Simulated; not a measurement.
**Deformation potentials of CsPbCl3 (Pm-3m) by GW**

Aim: how the gap of CsPbCl3 (Pm-3m) follows strain, by a semilocal functional, a hybrid and G0W0.

Calculated with an electronic-structure code; a semilocal functional, HSE06 and G0W0, plane waves, PAW.

### 1. The starting structure

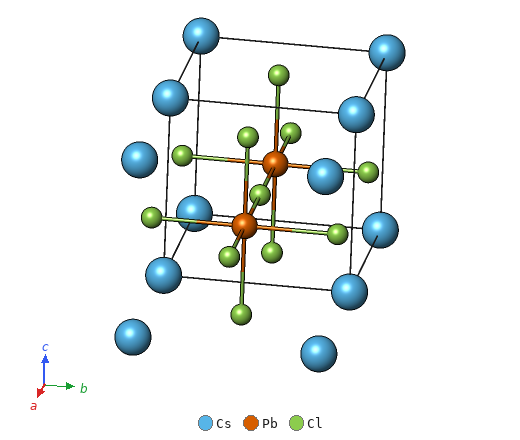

The cell as given, slightly off an axis (caesium blue, lead orange, chlorine green). 2×1×1 cells are drawn. Some periodic images of atoms are drawn too.

The start is a cell from the Crystallography Open Database. Spin-orbit coupling is left out unless a step names it.

### 2. Unstrained: relaxing the ions

Gaps follow bond lengths, so the structure is brought to rest first.

This step: DFT, PBE, plane waves, PAW; PAW set soft_1.

input.yaml

```yaml
crystal:
  lattice:
    - [5.605, 0.0, 0.0]
    - [0.0, 5.605, 0.0]
    - [0.0, 0.0, 5.605]
  atoms:
    - { symbol: Cs, position: [0.0, 0.0, 0.0] }
    - { symbol: Pb, position: [0.5, 0.5, 0.5] }
    - { symbol: Cl, position: [0.5, 0.5, 0.0] }
    - { symbol: Cl, position: [0.0, 0.5, 0.5] }
    - { symbol: Cl, position: [0.5, 0.0, 0.5] }
kpoints:
  mp_grid: { grid: [4, 4, 4] }
hamiltonian:
  xc: pbe
  pseudopotentials: { kind: paw, paw: { folder: soft_1 } }
scf:
  occupations: { method: fermi_dirac, width: 0.02 }
relax:
  f_tol: 0.01
output:
  write_density: true
  write_potential: true
  elf: true
  volumetric_format: npy
```

On the command line:

```bash
$ dft run input.yaml --threads 2 --pin off --max-ram 73728MiB --backend cuda --events-out ev --progress --plain --runs-dir out --devices 1 --max-vram 13GiB
```

Numbers of over 12 decimals in the logs are rounded to 6 here.

The log of the run:

```text
GPUs: using 1 of 1 available (devices: 1).
Engine: dft, x86_64-unknown-linux-gnu
Pseudopotentials: kind: paw
Pseudopotential: Cs, paw, valence charge 9, recommended cutoff 420 eV (normal), soft_1/Cs.paw
Pseudopotential: Pb, paw, valence charge 14, recommended cutoff 420 eV (normal), soft_1/Pb.paw
Pseudopotential: Cl, paw, valence charge 7, recommended cutoff 420 eV (normal), soft_1/Cl.paw
Functional definition: PBE
  parameter kappa = 0.804
  parameter beta = 0.066725
  exchange = pbe_x(kappa = kappa, mu = beta*pi^2/3)
  correlation = pbe_c(beta = beta)
device memory: the entry about to start is reckoned to put 1.1 GiB on a device that reports 49.5 GiB free (of which the cap on the GPU budget leaves the run 13.0 GiB)
GPU FFT provider: cuFFT
GPU libraries: cuBLAS 13.8.2, cuFFT 12.4.0, cuSOLVER 12.3.4
Crystal: 5 atoms, lattice volume = 176.087 Å³
Basis set: ecut = 420 eV, 3407 PW (Γ), exchange–correlation on 80×80×80 points (8 copies of the dense FFT grid, shifted against one another)
Bands: 27, of which v1, the nominal top of the filled ones, is band 22 counted from 1 (21 counted from 0)
Symmetry: 48 space group operations
Space group: Pm-3m (ITA 221), of the structure as read, at distance tolerance 5.6e-5 Å
k-points: 10 of 64
Non-local potential: Cs, projectors of the file, l = 0: 3, l = 1: 2, l = 2: 2, l = 3: 2
Non-local potential: Pb, projectors of the file, l = 0: 2, l = 1: 2, l = 2: 2, l = 3: 1
Non-local potential: Cl, projectors of the file, l = 0: 2, l = 1: 2, l = 2: 1
PAW form: soft (Blöchl's): semilocal exchange-correlation on the pseudo side does not see the compensation charge
PAW one-centre angular grid: Cs, 194 points (default); XC on 64 Gauss nodes
PAW one-centre angular grid: Pb, 590 points (default); XC on 64 Gauss nodes
PAW one-centre angular grid: Cl, 110 points (default); XC on 64 Gauss nodes
Initial density: superposition of atomic densities (chi_scale 0.1, normalization cell, long waves kept (reshape's long-wave potential 0.01 eV rms))
Initial wavefunctions: pseudopotential atomic-orbital guess
GPU buffer pool allocated for 64000 grid points (all kernels)
GPU transforms: local potential and band sums: pruned to the plane-wave sphere, on 40×40×40
Functional: x = pbe(κ = 0.804, μ = 0.219515), c = pbe(β = 0.066725)
SCF iter   1: F=—  HF=-20826.798173 eV  |F-HF|=—  |Δ(HF+E_count)|=         —  Δρ=2.28e-2  dr2=2.01e0  ethr=3.10e-3  ⟨swp⟩=7.1  Hψ=1379  notcnv=0
preconditioner: auto → Resta (q_TF=auto, 2.165 Å⁻¹)  ε∞=3.0  [insulator: Δε(μ)=1.631 eV  Ē_g=12.783 eV  σ=0.020 eV  W_gap=1.00  n_scr=26 (ndim 8)  ℏωp=18.1 eV  f_vac=0.014  D(μ)=0.00/eV (n_scr^D=0)  ε∞_Penn≈3.0]
SCF iter   2: F=—  HF=-20826.132025 eV  |F-HF|=—  |Δ(HF+E_count)|=   6.66e-1  Δρ=1.13e-2  dr2=6.82e-1  ethr=3.10e-3  ⟨swp⟩=3.0  Hψ=441  notcnv=0  defer=10
SCF iter   3: F=—  HF=-20825.824640 eV  |F-HF|=—  |Δ(HF+E_count)|=   3.07e-1  Δρ=3.22e-3  dr2=3.53e-2  ethr=1.55e-3  ⟨swp⟩=4.1  Hψ=926  notcnv=0  defer=10
SCF iter   4: F=—  HF=-20825.817178 eV  |F-HF|=—  |Δ(HF+E_count)|=   7.46e-3  Δρ=1.16e-3  dr2=3.34e-3  ethr=8.02e-5  ⟨swp⟩=3.1  Hψ=527  notcnv=0  defer=10
SCF iter   5: F=—  HF=-20825.818161 eV  |F-HF|=—  |Δ(HF+E_count)|=   9.83e-4  Δρ=1.86e-4  dr2=5.69e-5  ethr=7.59e-6  ⟨swp⟩=3.0  Hψ=517  notcnv=0  defer=10
SCF iter   6: F=—  HF=-20825.818302 eV  |F-HF|=—  |Δ(HF+E_count)|=   1.41e-4  Δρ=3.02e-5  dr2=2.13e-6  ethr=1.29e-7  ⟨swp⟩=2.9  Hψ=504  notcnv=0  defer=10
SCF iter   7: F=—  HF=-20825.818305 eV  |F-HF|=—  |Δ(HF+E_count)|=   2.45e-6  Δρ=8.91e-6  dr2=1.03e-7  ethr=4.83e-9  ⟨swp⟩=2.0  Hψ=471  notcnv=0  defer=10
SCF iter   8: F=-20825.818305 eV  HF=-20825.818305 eV  |F-HF|=4.29e-9  |Δ(HF+E_count)|=   7.37e-8  Δρ=1.45e-6  dr2=4.93e-9  ethr=2.27e-10  ⟨swp⟩=9.4  Hψ=1840  notcnv=0
SCF 1 converged in 8 iterations: F = -20825.818305 eV  dr2 = 4.93e-9
[...]
relax step   1: F+E_penalty+E_count = -20825.81830472 eV  Δ(F+E_penalty+E_count) = +0.000e0 eV  max|allowed force component| = 2.932e-26 eV/Å  Δτ_max = 0.0000 Å  (8 SCF iters, accepted)
device memory: the entry about to start is reckoned to put 1.2 GiB on a device that reports 49.0 GiB free (of which the cap on the GPU budget leaves the run 13.0 GiB)
NSCF: frozen V_eff on 10 k-points, pencils in batches of 32, up to order 108
[...]
SCF converged after 8 iterations
Free energy (F): -20825.818305 eV
Harris-Foulkes:  -20825.818305 eV  (|F-HF|=4.29e-9)
Internal energy: -20825.818305 eV  (E = F + TS)
E sigma→0 (E₀):  -20825.818305 eV
Fermi energy:    5.109336 eV
--- Per-component energies (eV) ---
  E_band       = -232.314209
  E_kinetic    = 895.137058
  E_local      = -2607.423870  (includes V_loc(G=0)·N_el)
  E_nonlocal   = 421.694683
  E_hartree    = 982.836008
  E_xc         = -710.786956
  E_vxc        = -628.443091  (∫ρ·V_xc dr)
  E_paw        = -17427.076238  (= ΣΔE_a)
  E_vpaw       = -278.949841  (= ΣTr[D̂ρ^β])
  E_aug_tail   = 0.000314  (compensation charges beyond the density's cutoff)
  E_ewald      = -2380.199303
  E_smearing   = -0.000000  (= −TS)
  E_closure    = -0.000000  (closes the sum)
  Σ components = -20825.818305   (vs F -20825.818305, Δ=0.00e0)
--- Forces (eV/Å), atoms counted from 1 ---
  atom   1  Cs     0.00000000     0.00000000    -0.00000000
  atom   2  Pb    -0.00000000     0.00000000    -0.00000000
  atom   3  Cl     0.00000000     0.00000000     0.00000000
  atom   4  Cl     0.00000000    -0.00000000     0.00000000
  atom   5  Cl     0.00000000     0.00000000     0.00000000
  max |Σ_I F_I| component: 2.03e-26 eV/Å
--- Band table (eV; the first three rows and the last of 10) ---
  k-point 0: bands = [... 18 lower, 1.5092, 1.6167, 1.6167, 1.6167, 7.4952, 8.4310, 8.4310, 9.3401, ... 1 higher]
  k-point 1: bands = [... 18 lower, 1.4601, 1.5619, 1.5619, 1.7145, 8.0001, 8.7815, 8.8353, 8.9828, ... 1 higher]
  k-point 2: bands = [... 18 lower, 1.4113, 1.5063, 1.5063, 2.4608, 7.1792, 8.8334, 9.3407, 9.4821, ... 1 higher]
  k-point 9: bands = [... 18 lower, 1.9365, 1.9365, 1.9365, 4.1518, 6.0888, 6.0888, 6.0888, 9.2519, ... 1 higher]
--- Relaxed structure (1 steps of the walk, 1 accepted, 0 SCFs on fresh bases) ---
  F+E_penalty+E_count = -20825.81830472 eV   max|allowed force component| = 2.932e-26 eV/Å
  atoms:
    - { symbol: Cs, position: [0.0, 0.0, 0.0] }
    - { symbol: Pb, position: [0.5, 0.5, 0.5] }
    - { symbol: Cl, position: [0.5, 0.5, 0.0] }
    - { symbol: Cl, position: [0.0, 0.5, 0.5] }
    - { symbol: Cl, position: [0.5, 0.0, 0.5] }
```

Wall time 6.2 s (1 × NVIDIA H100 80GB HBM3 (shared by 6 runs) with 2 threads of AMD EPYC 7R13 (Zen 3), shared host); peak memory 1 GiB; 4.5 s of CPU time.

The forces vanish from the start, and no atom moves.

### 3. Unstrained: PBE

input.yaml, the sections that differ from step 2:

```yaml
kpoints:
  mp_grid: { grid: [4, 4, 4] }
  band_path:
    path: [[0.0, 0.0, 0.0], [0.0, 0.5, 0.0], [0.5, 0.5, 0.0], [0.5, 0.5, 0.5]]
    npoints: 1
scf:
  occupations: { method: fermi_dirac, width: 0.02 }
  n_extra_bands: 5
output:
  eigenvalues: true
  forces: true
  stress: true
# crystal, hamiltonian: as in step 2
# relax: removed
```

The log of the run:

```text
[...]
GPUs: using 1 of 1 available (devices: 1).
[...]
GPU FFT provider: cuFFT
GPU libraries: cuBLAS 13.8.2, cuFFT 12.4.0, cuSOLVER 12.3.4
Crystal: 5 atoms, lattice volume = 176.087 Å³
Basis set: ecut = 420 eV, 3407 PW (Γ), exchange–correlation on 80×80×80 points (8 copies of the dense FFT grid, shifted against one another)
Bands: 27, of which v1, the nominal top of the filled ones, is band 22 counted from 1 (21 counted from 0)
Symmetry: 48 space group operations
[...]
k-points: 10 of 64
[...]
GPU buffer pool allocated for 64000 grid points (all kernels)
[...]
SCF iter   1: F=—  HF=-20826.798173 eV  |F-HF|=—  |Δ(HF+E_count)|=         —  Δρ=2.28e-2  dr2=2.01e0  ethr=3.10e-3  ⟨swp⟩=7.1  Hψ=1379  notcnv=0
[...]
SCF iter   8: F=-20825.818305 eV  HF=-20825.818305 eV  |F-HF|=4.27e-9  |Δ(HF+E_count)|=   7.16e-8  Δρ=1.45e-6  dr2=4.95e-9  ethr=2.27e-10  ⟨swp⟩=13.8  Hψ=1587  notcnv=0
SCF 1 converged in 8 iterations: F = -20825.818305 eV  dr2 = 4.95e-9
[...]
NSCF: frozen V_eff on 4 k-points
SCF converged after 8 iterations
Free energy (F): -20825.818305 eV
[...]
Internal energy: -20825.818305 eV  (E = F + TS)
E sigma→0 (E₀):  -20825.818305 eV
Fermi energy:    5.109336 eV
[...]
--- Stress (GPa, compression-positive) ---
        1.857627       0.000000       0.000000
        0.000000       1.857627       0.000000
        0.000000       0.000000       1.857627
  P = ⅓ Tr σ = 1.8576 GPa (18.576 kbar)
--- Band table (eV; the first three rows and the last of 10) ---
  k-point 0: bands = [... 18 lower, 1.5092, 1.6167, 1.6167, 1.6167, 7.4952, 8.4310, 8.4310, 9.3401, ... 1 higher]
  k-point 1: bands = [... 18 lower, 1.4601, 1.5619, 1.5619, 1.7145, 8.0001, 8.7815, 8.8353, 8.9828, ... 1 higher]
  k-point 2: bands = [... 18 lower, 1.4113, 1.5063, 1.5063, 2.4608, 7.1792, 8.8334, 9.3407, 9.4821, ... 1 higher]
  k-point 9: bands = [... 18 lower, 1.9365, 1.9365, 1.9365, 4.1518, 6.0888, 6.0888, 6.0888, 9.2519, ... 1 higher]
```

Run time: 7.4 s. Hardware: 1 × NVIDIA H100 80GB HBM3 (shared by 6 runs) with 2 threads; peak memory 0.98 GiB; 4.3 s of CPU time.

Numbers from this step:

```
pressure             : 1.858 GPa
gap                  : 1.937 eV
valence top at       : R
conduction bottom at : R
least direct gap     : 1.937 eV
```

The gap is direct, at (0.500, 0.500, 0.500).

### 4. Unstrained: G0W0

Now the one-shot GW correction: screening in the RPA, then the self-energy of the levels asked for. This step takes PAW set soft_1 files.

This step: G0W0 on PBE, plane waves, PAW; PAW set soft_1.

input.yaml, the sections that differ from step 3:

```yaml
kpoints:
  mp_grid: { grid: [4, 4, 4] }
scf:
  occupations: { method: fixed }
gw:
  n_empty_bands: 662
  ecut_chi: 140
  qp_bands: [v2, c2]
  qp_kpoints: band_edges
  screening: { model: contour_deformation }
# crystal, hamiltonian: as in step 3
# output: removed
```

The log of the run:

```text
GPUs: using 1 of 1 available (devices: 1).
[...]
GPU FFT provider: cuFFT
GPU libraries: cuBLAS 13.8.2, cuFFT 12.4.0, cuSOLVER 12.3.4
Crystal: 5 atoms, lattice volume = 176.087 Å³
Basis set: ecut = 420 eV, 3407 PW (Γ)
Bands: 27, of which v1, the nominal top of the filled ones, is band 22 counted from 1 (21 counted from 0)
Symmetry: 48 space group operations
[...]
k-points: 10 of 64
[...]
GPU buffer pool allocated for 64000 grid points (all kernels)
[...]
SCF iter   1: F=—  HF=-20826.798310 eV  |F-HF|=—  |Δ(HF+E_count)|=         —  Δρ=2.28e-2  dr2=2.01e0  ethr=3.10e-3  ⟨swp⟩=5.0  Hψ=1139  notcnv=0  defer=19
[...]
SCF iter   7: F=-20825.818367 eV  HF=-20825.818367 eV  |F-HF|=3.20e-8  |Δ(HF+E_count)|=   2.89e-6  Δρ=6.29e-6  dr2=5.36e-8  ethr=2.27e-10  ⟨swp⟩=11.3  Hψ=1599  notcnv=0
SCF 1 converged in 7 iterations: F = -20825.818367 eV  dr2 = 5.36e-8
[...]
NSCF: frozen V_eff on 10 k-points, pencils in batches of 32, up to order 108
[...]
G₀W₀ screening: q 1/10
[... further progress lines ...]
SCF converged after 7 iterations
Free energy (F): -20825.818367 eV
[...]
Internal energy: -20825.818367 eV  (E = F + TS)
E sigma→0 (E₀):  -20825.818367 eV
Fermi energy:    4.151850 eV
[...]
--- Band table (eV; the first three rows and the last of 10) ---
  k-point 0: bands = [... 18 lower, 1.5093, 1.6168, 1.6168, 1.6168, 7.4953, 8.4311, 8.4311, 9.3401, ... 1 higher]
  k-point 1: bands = [... 18 lower, 1.4602, 1.5619, 1.5619, 1.7146, 8.0002, 8.7815, 8.8355, 8.9828, ... 1 higher]
  k-point 2: bands = [... 18 lower, 1.4114, 1.5064, 1.5064, 2.4608, 7.1792, 8.8335, 9.3408, 9.4821, ... 1 higher]
  k-point 9: bands = [... 18 lower, 1.9366, 1.9366, 1.9366, 4.1519, 6.0887, 6.0887, 6.0887, 9.2520, ... 1 higher]
--- G₀W₀: contour deformation, 6 samples at zero and on the imaginary axis and 2 off it, 64 q-points, 662 empty bands' worth ---
  eigenvalues of the whole cell's RPA ε∞ on this k-mesh (on a slab, of 1 + 4πα/V) = 4.3305, 4.3305, 4.3305; static W/v taken at q = 0 is 0.230919
  bands read: the sum over 684 bands ends inside a degenerate multiplet in 4 slots, whose members it reads at an even weight; the widest, k=0: bands 683 to 685 (counted from 1) at 2/3 each
  gw.qp_kpoints: band_edges: 3 of 10 stored k-points solved, in 1 pass; an edge of the gap read off the rows below is read off those points alone
    valence top: of the k-points left out ik 5 came nearest to being solved in a further pass, in band 22 (counted from 1, as in the quasiparticle table): it holds the edge there only if its correction is more favourable than any solved in that band by at least 0.817 eV; those differ by 0.478 eV
    conduction bottom: of the k-points left out ik 7 came nearest to being solved in a further pass, in band 23 (counted from 1, as in the quasiparticle table): it holds the edge there only if its correction is more favourable than any solved in that band by at least 0.432 eV; those differ by 0.149 eV
    ik  band        ε_KS         Σx   Σc(E_QP)       V_xc       Z   E_QP_lin       E_QP  E_QP is
     0    21      1.6168   -20.6387     3.0775   -16.2523  0.7382     0.2554     0.3079  root
     0    22      1.6168   -20.6387     3.0775   -16.2523  0.7382     0.2554     0.3079  root
     0    23      7.4953    -3.7599    -3.3428    -7.4040  0.8309     7.7982     7.7968  root
     0    24      8.4311    -3.5009    -3.3085    -7.2787  0.8307     8.9041     8.9004  root
     8    21      1.9316   -20.8824     3.0484   -16.5094  0.7410     0.5555     0.6070  root
     8    22      3.5357   -20.0758     1.0952   -18.0928  0.7719     2.6328     2.6480  root
     8    23      6.3784    -8.3873    -3.3956   -12.2335  0.8006     6.8325     6.8291  root
     8    24      6.3784    -8.3873    -3.3956   -12.2335  0.8006     6.8325     6.8291  root
     9    21      1.9366   -20.8988     3.0478   -16.5268  0.7410     0.5612     0.6125  root
     9    22      4.1519   -20.3628     0.8211   -18.7103  0.7760     3.3085     3.3205  root
     9    23      6.0887    -7.9024    -3.3564   -11.6821  0.8047     6.5148     6.5119  root
     9    24      6.0887    -7.9024    -3.3564   -11.6821  0.8047     6.5148     6.5119  root
```

Elapsed: 22 s, on 1 × NVIDIA H100 80GB HBM3 (shared by 6 runs) with 2 threads; peak memory 2.3 GiB.

This step gave:

```yaml
bands_summed: 684
rpa_eps_infinity_on_this_mesh_eigenvalues: 4.331, 4.331, 4.331
plane_waves_in_the_screening_matrix: 691
q_points_in_the_mesh: 64
g0w0_gap_on_the_mesh: 3.191 eV
k_of_the_valence_top: -0.5, -0.5, -0.5
k_of_the_conduction_bottom: -0.5, -0.5, -0.5
starting_gap_on_the_mesh: 1.937 eV
z_at_the_valence_top: 0.7760
z_at_the_conduction_bottom: 0.8047
least_direct_g0w0_gap_on_the_computed_points: 3.191 eV
```

The gap on the mesh goes from 1.94 eV to 3.19 eV, a correction of +1.25 eV. Between the two edge states, bare exchange in place of the xc potential would open the gap by 5.43 eV, and correlation takes back 4.18 eV.

### 5. Unstrained: HSE06

HSE06 mixes in a quarter of exact exchange at short range. Exchange couples all pairs of k points, which makes a full band path dear, so levels are read on the mesh and at chosen points.

This step: DFT, HSE06, plane waves, PAW; PAW set soft_1.

input.yaml

```yaml
crystal:
  lattice:
    - [5.605, 0.0, 0.0]
    - [0.0, 5.605, 0.0]
    - [0.0, 0.0, 5.605]
  atoms:
    - { symbol: Cs, position: [0.0, 0.0, 0.0] }
    - { symbol: Pb, position: [0.5, 0.5, 0.5] }
    - { symbol: Cl, position: [0.5, 0.5, 0.0] }
    - { symbol: Cl, position: [0.0, 0.5, 0.5] }
    - { symbol: Cl, position: [0.5, 0.0, 0.5] }
kpoints:
  mp_grid: { grid: [2, 2, 2] }
  band_path:
    path: [[0.0, 0.0, 0.0], [0.0, 0.5, 0.0], [0.5, 0.5, 0.0], [0.5, 0.5, 0.5]]
    npoints: 1
hamiltonian:
  xc: hse06
  pseudopotentials: { kind: paw, paw: { folder: soft_1 } }
scf:
  occupations: { method: fixed }
  n_extra_bands: 5
output:
  eigenvalues: true
```

The log of the run:

```text
[...]
exact exchange: scf.exx.singularity resolves to wigner_seitz, which cuts the screened interaction at the faces of the exchange supercell's Wigner-Seitz cell, so that each pair interacts once, at the shortest of its separations (the periodic images that this leaves out come, for a point-like exchange hole, to about 0.002 eV on a filled level). The cut falls within the interaction's reach, and what an exchange supercel [...]
GPUs: using 1 of 1 available (devices: 1).
[...]
davidson cushion auto → on  (no smearing: the cushion is to keep the highest requested band from converging to the state above it; pin scf.eigensolver.cushion to override)
[...]
GPU FFT provider: cuFFT
GPU libraries: cuBLAS 13.8.2, cuFFT 12.4.0, cuSOLVER 12.3.4
Crystal: 5 atoms, lattice volume = 176.087 Å³
Basis set: ecut = 420 eV, 3407 PW (Γ)
Bands: 27, of which v1, the nominal top of the filled ones, is band 22 counted from 1 (21 counted from 0)
Symmetry: 48 space group operations
[...]
SCF 3 converged in 2 iterations: F = -20835.855960 eV  dr2 = 7.17e-8
hybrid outer 2: dexx = +2.603e-7 eV, tail = 1.71e-7 eV, Δε = 2.05e-3 eV (about 2.16e-4 eV left of the loop's levels)
[...]
hybrid SCF converged: 2 outer / 7 inner (+5 warm-up), last move |dexx| = 2.60e-7 eV, tail = 1.71e-7 eV
Stability not checked: this state was not tested for a lower state beside it, because the functional holds exact exchange (a hybrid, or Hartree-Fock), whose exchange loop this test does not read (fock_operator; see scf.lower_state_search)
Free energy (F): -20835.855961 eV
Frozen-core exchange: fock
[...]
Internal energy: -20835.855961 eV  (E = F + TS)
E sigma→0 (E₀):  -20835.855961 eV
Fermi energy:    3.663823 eV
[...]
--- Band table (eV) ---
  k-point 0: bands = [... 18 lower, 0.5700, 0.7044, 0.7044, 0.7044, 7.8232, 8.7709, 8.7709, 9.7329, ... 1 higher]
  k-point 1: bands = [... 18 lower, 0.4664, 0.5813, 0.5813, 1.7522, 7.5112, 9.2147, 9.7367, 9.9497, ... 1 higher]
  k-point 2: bands = [... 18 lower, 0.3772, 0.4836, 1.0277, 2.7480, 6.9743, 6.9743, 9.5075, 9.9779, ... 1 higher]
  k-point 3: bands = [... 18 lower, 1.0373, 1.0373, 1.0373, 3.6638, 6.3578, 6.3578, 6.3578, 9.6379, ... 1 higher]
```

The job ended after 11 s (1 × NVIDIA H100 80GB HBM3 (shared by 6 runs) with 2 threads; peak memory 1.1 GiB).

Numbers from this step:

```
gap                     : 2.694 eV
valence top at          : R
conduction bottom at    : R
least direct gap        : 2.694 eV
exact-exchange fraction : 0.25
```

The gap stands +0.76 eV against PBE.

(Part 1 of 4 ends here.)

[Paths, hosts, dates, memory and timing lines, banners, echoed tables and standing remarks are left out of the program output.]

[Logs are printed without paths, hosts, clocks, repeated set-up lines and the standing remarks that a program may print on its own settings, such as how far it seeks lower states.]

[Runs of the session that timed out or met a known fault of the program may be left out.]

[Cells called generated may have been cut or substituted from an entry of the Crystallography Open Database or the Materials Project.]

[Hosts, paths, dates, database ids (printed as entryN), source tags and the programs' standing remarks are cut or masked in the printed files.]
